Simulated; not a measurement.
## Run report: Si, single-point calculation

- system: Si (2 atoms in the cell)
- method: DFT, LDA, plane waves, PAW, no spin polarisation

The structure derives from a Materials Project entry. Figures and captions count atoms from 1; the log counts them from 0 in places.

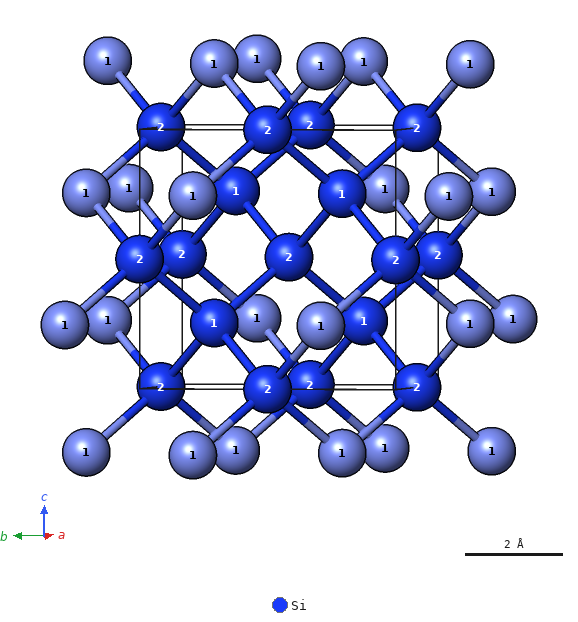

The structure (ball-and-stick view of the cell 4 times as large as that of the calculation, set on its symmetry axes, seen at an oblique angle; neighbours outside the cell are drawn fainter; atoms are numbered from 1 in the order of the input).

### Summary

| quantity | value |
| --- | --- |
| outcome | converged |
| space group (tolerance 0.01 Å) | Fd-3m (227) |
| electrons treated | 8 |
| free energy | −1217.2924 eV |
| Fermi energy | 6.466 eV |
| gap on the k-point mesh | 0.49 eV |
| pressure | 0.01 GPa |
| largest force (length of the vector) | under 0.001 eV/Å |
| hardware | 4 threads of Arm Neoverse V2, 24 GiB of memory available, shared host |
| peak memory | 0.25 GiB |

Settings chosen away from the usual ones: scf.mixing.preconditioner set to kerker.

### Input
```yaml
crystal:
  lattice:
    - [0.0, 2.7009711365, 2.7009711365]
    - [2.7009711365, 0.0, 2.7009711365]
    - [2.7009711365, 2.7009711365, 0.0]
  atoms:
    - { symbol: Si, position: [0.75, 0.75, 0.75] }
    - { symbol: Si, position: [0.5, 0.5, 0.5] }
basis:
  ecutwfc: 420
kpoints:
  mp_grid: { grid: [8, 8, 8] }
hamiltonian:
  xc: lda
scf:
  occupations: { method: gaussian, width: 0.02 }
  mixing: { preconditioner: kerker }
output:
  forces: true
  eigenvalues: true
  stress: true
```

Command:
```bash
dft run input.yaml --threads 4 --pin off --max-ram 10240MiB --backend cpu --events-out ev --progress --plain --runs-dir out
```

### Output
```
Engine: dft, aarch64-unknown-linux-gnu
Pseudopotentials: kind: paw
Pseudopotential: Si, paw, valence charge 4, recommended cutoff 420 eV (normal), Si.paw
Functional definition: SPW92
  exchange = slater_x
  correlation = pw_c
Crystal: 2 atoms, lattice volume = 39.408 Å³
Basis set: ecut = 420 eV, 749 PW (Γ)
Bands: 8, of which v1, the nominal top of the filled ones, is band 4 counted from 1 (3 counted from 0)
Symmetry: 48 space group operations
Space group: Fd-3m (ITA 227), of the structure as read, at distance tolerance 3.4e-5 Å
k-points: 29 of 512
Non-local potential: Si, projectors of the file, l = 0: 2, l = 1: 2, l = 2: 2
PAW form: soft (Blöchl's): semilocal exchange-correlation on the pseudo side does not see the compensation charge
PAW frozen core: Si, regenerated for the run's functional, and the local potential with it (the file was generated under x = pbe(κ = 0.804, μ = 0.2195149727645171), c = pbe(β = 0.06672455060314922))
PAW one-centre angular grid: Si, 110 points (default); XC on 64 Gauss nodes
Initial density: superposition of atomic densities (neutral atoms: chi_scale 0, normalization atom), corrected by the library's trained network
Initial wavefunctions: pseudopotential atomic-orbital guess
Functional: x = slater, c = lda
SCF iter   1: F=—  HF=-1217.293142 eV  |F-HF|=—  |Δ(HF+E_count)|=         —  Δρ=4.16e-3  dr2=4.05e-3  ethr=1.77e-3  ⟨swp⟩=6.2  Hψ=2110  notcnv=0
SCF iter   2: F=—  HF=-1217.292682 eV  |F-HF|=—  |Δ(HF+E_count)|=   4.60e-4  Δρ=2.41e-3  dr2=1.41e-3  ethr=5.06e-5  ⟨swp⟩=1.7  Hψ=502  notcnv=0
SCF iter   3: F=—  HF=-1217.292356 eV  |F-HF|=—  |Δ(HF+E_count)|=   3.26e-4  Δρ=1.67e-4  dr2=1.01e-5  ethr=1.77e-5  ⟨swp⟩=2.8  Hψ=390  notcnv=0
SCF iter   4: F=—  HF=-1217.292355 eV  |F-HF|=—  |Δ(HF+E_count)|=   1.06e-6  Δρ=3.87e-5  dr2=9.10e-7  ethr=1.27e-7  ⟨swp⟩=1.9  Hψ=288  notcnv=0
iter 5 did not close the SCF: its close was put off for the readings that it lacked (scf_convergence_deferred on its scf_iter line)
SCF iter   5: F=-1217.292355 eV  HF=-1217.292355 eV  |F-HF|=8.12e-9  |Δ(HF+E_count)|=   1.73e-7  Δρ=1.11e-5  dr2=6.58e-8  ethr=1.14e-8  ⟨swp⟩=2.0  Hψ=348  notcnv=0
SCF iter   6: F=-1217.292355 eV  HF=-1217.292355 eV  |F-HF|=6.05e-11  |Δ(HF+E_count)|=   1.41e-8  Δρ=7.95e-7  dr2=1.06e-10  ethr=8.22e-10  ⟨swp⟩=2.0  Hψ=812  notcnv=0
SCF 1 converged in 6 iterations: F = -1217.292355 eV  dr2 = 1.06e-10
  greatest PAW one-centre occupation: 0.641 electrons in one spin orbital (limit 2), on the Si atom at site 1 (counted from 0), in its partial waves of l = 0
```

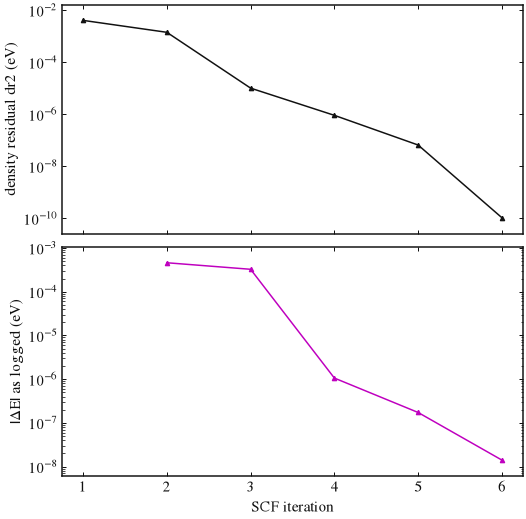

Convergence of the self-consistent field: density residual dr2 and size of the energy change against the SCF iteration. The residual falls at every step.

```
SCF converged after 6 iterations
Free energy (F): -1217.292355 eV
Harris-Foulkes:  -1217.292355 eV  (|F-HF|=6.05e-11)
Internal energy: -1217.292355 eV  (E = F + TS)
E sigma→0 (E₀):  -1217.292355 eV
Fermi energy:    6.465678 eV
--- Per-component energies (eV) ---
  E_band       = 8.809585
  E_kinetic    = 81.489066
  E_local      = -55.931844  (includes V_loc(G=0)·N_el)
  E_nonlocal   = 54.261930
  E_hartree    = 14.698967
  E_xc         = -109.860481
  E_vxc        = -94.576198  (∫ρ·V_xc dr)
  E_paw        = -972.370244  (= ΣΔE_a)
  E_vpaw       = -5.831312  (= ΣTr[D̂ρ^β])
  E_aug_tail   = 0.000011  (compensation charges beyond the density's cutoff)
  E_ewald      = -229.748422
  E_core_change = 0.168661  (= ΣΔE_core)
  E_smearing   = -0.000000  (= −TS)
  E_closure    = -0.000000  (closes the sum)
  Σ components = -1217.292355   (vs F -1217.292355, Δ=0.00e0)
--- Forces (eV/Å), atoms counted from 1 ---
  atom   1  Si     0.00000000     0.00000000    -0.00000000
  atom   2  Si    -0.00000000     0.00000000    -0.00000000
  max |Σ_I F_I| component: 1.39e-17 eV/Å
--- Stress (GPa, compression-positive) ---
        0.011637      -0.000000       0.000000
       -0.000000       0.011637      -0.000000
       -0.000000       0.000000       0.011637
  P = ⅓ Tr σ = 0.0116 GPa (0.116 kbar)
--- Band table (eV; the first three rows and the last of 29) ---
  k-point 0: bands = ["-5.8542", "6.2205", "6.2205", "6.2205", "8.7527", "8.7527", "8.7527", "9.5835"]
  k-point 1: bands = ["-5.6472", "4.6002", "5.9264", "5.9264", "8.6827", "9.1830", "9.1830", "10.9249"]
  k-point 2: bands = ["-5.0428", "2.2444", "5.4511", "5.4511", "8.1950", "9.6980", "9.6980", "13.1023"]
  k-point 28: bands = ["-1.4793", "-1.4793", "2.2757", "2.2757", "10.4031", "10.4031", "11.1977", "11.1977"]
```

Time and hardware: the run behind this (2 atoms in its input) took 0.34 s on 4 threads of Arm Neoverse V2. The machine was shared, so the time is rough. The program was a development build.
